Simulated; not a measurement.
**ZnSe (P4/nmm): comparison of functionals at one structure**

How far apart do the functionals lie for ZnSe (P4/nmm) at one structure? Wanted for ZnSe (P4/nmm): a comparison of functionals at one structure.

Program: an electronic-structure code, driven from Python. The levels of theory stand in the script. These are calculated values, not measurements.

## Step 1: The structure

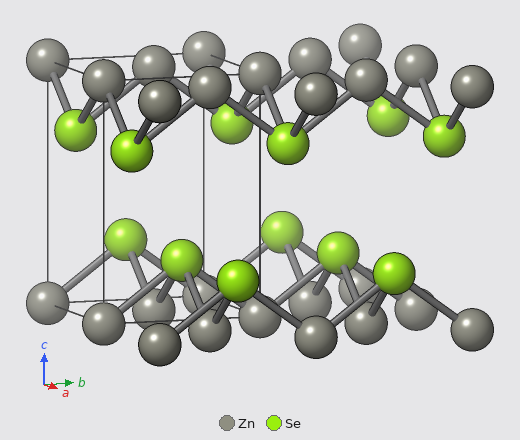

The structure that the script starts from, seen slightly off an axis (zinc grey, selenium green). 2×2×1 cells are drawn. Atoms on cell faces are repeated.

POSCAR_znse, read by the script:

```text
ZnSe
1.0
   4.10770200    0.00000000    0.00000000
   0.00000000    4.10770200    0.00000000
   0.00000000    0.00000000    6.07035000
Zn Se
2 2
Direct
   0.00000000    0.00000000    0.00000000
   0.50000000    0.50000000    0.00000000
   0.00000000    0.50000000    0.24628000
   0.50000000    0.00000000    0.75372000
```

## Step 2: The script

znse_xc.py

```python
import csv
import warnings

import dft
from ase.io import read


def main() -> None:
    warnings.simplefilter("ignore", dft.DeckWarning)

    atoms = read("POSCAR_znse", format="vasp")
    xtal = dft.Crystal.from_ase(atoms)

    model = (
        xtal.calculation()
        .basis(510)
        .kpoints(length=16)
        .occupations("fixed")
        .stress()
        .band_table()
    )

    rows = []
    for value in ["lda", "pbesol", "blyp"]:
        rep = model.functional(value).run(threads=1, pin="off").report
        rows.append((value, rep["free_energy_ev"] / len(rep["lattice"]["sites"]), rep["n_iterations"], sum(rep["stress_gpa"][i][i] for i in range(3)) / 3, rep["gap_by_band_count_ev"], rep["n_kpoints"]))

    with open("xc.csv", "w", newline="") as handle:
        writer = csv.writer(handle)
        writer.writerow(["functional", "F/atom (eV)", "iterations", "P (GPa)", "gap by band count (eV)", "k-points"])
        writer.writerows([round(v, 5) if isinstance(v, float) else v for v in row] for row in rows)
    print(open("xc.csv").read())


if __name__ == "__main__":
    main()
```

## Step 3: The input behind the calls

The engine receives this input (first run):

```yaml
crystal:
  lattice:
    - [4.107702, 0.0, 0.0]
    - [0.0, 4.107702, 0.0]
    - [0.0, 0.0, 6.07035]
  atoms:
    - { symbol: Zn, position: [0.0, 0.0, 0.0] }
    - { symbol: Zn, position: [0.5, 0.5, 0.0] }
    - { symbol: Se, position: [0.0, 0.5, 0.24627999999999997] }
    - { symbol: Se, position: [0.5, 0.0, 0.75372] }
basis:
  ecutwfc: 510.0
kpoints:
  mp_grid:
    grid: [4, 4, 3]
hamiltonian:
  xc: lda
scf:
  occupations:
    method: fixed
output:
  stress: true
  eigenvalues: true
```

## Step 4: Running it

On the command line:

```bash
> python znse_xc.py
```

The log of the run:

```text
functional,F/atom (eV),iterations,P (GPa),gap by band count (eV),k-points
lda,-4315.18493,7,-4.5935,1.7039,12
pbesol,-4353.03666,7,-2.65635,1.85048,12
blyp,-4404.88675,8,2.81672,1.81146,12
```

It took 11 s on 1 thread of Arm Neoverse V1, shared host; peak memory 0.5 GiB.

## Step 5: Inputs of later runs

The engine's inputs for the other runs:

Run 2, against run 1:

```diff
@@ -17 +17 @@
-  xc: lda
+  xc: pbesol
```

Run 3, against run 1:

```diff
@@ -17 +17 @@
-  xc: lda
+  xc: blyp
```

Lines on the test bed's own set-up are left out of the output.

## Step 6: The runs side by side

The 3 runs, in the order started:

```
run  functional  energy (eV/atom)  pressure (GPa)  gap on the mesh (eV)  SCF cycles  CPU time (s)
  1         lda        -4315.1849           -4.59                  1.70           7             3
  2      pbesol        -4353.0367           -2.66                  1.85           7           3.1
  3        blyp        -4404.8868            2.82                  1.81           8           3.4
```

Totals hang on method, basis and potentials, so only like runs compare.

## Step 7: Outcome

| quantity | value |
| --- | --- |
| runs compared | 3 |
| pressure at this cell | -4.6 (lda) to 2.8 GPa (blyp) |
| gap on the mesh | 1.70 (lda) to 1.85 eV (pbesol) |

In words: From lowest to highest: LDA (-4.6 GPa), PBEsol (-2.7 GPa) and BLYP (2.8 GPa). At a fixed cell a lower pressure usually means a smaller equilibrium volume, so LDA prefers the smallest cell and BLYP the largest. Gaps by band count in the reports: LDA 1.70 eV, PBEsol 1.85 eV and BLYP 1.81 eV. Caveats:
- Along an axis with an odd division the mesh misses the point at one half; a gap read on a finite mesh is an upper bound on this functional's gap.
- Pressure is positive in compression.
- The structure comes from a database of computed cells and needn't be a stable or known phase.
- Levels are Kohn-Sham eigenvalues on this mesh, without spin-orbit coupling.
- Total energies of different functionals can't be compared; pressures, moments and gaps at this one structure can.
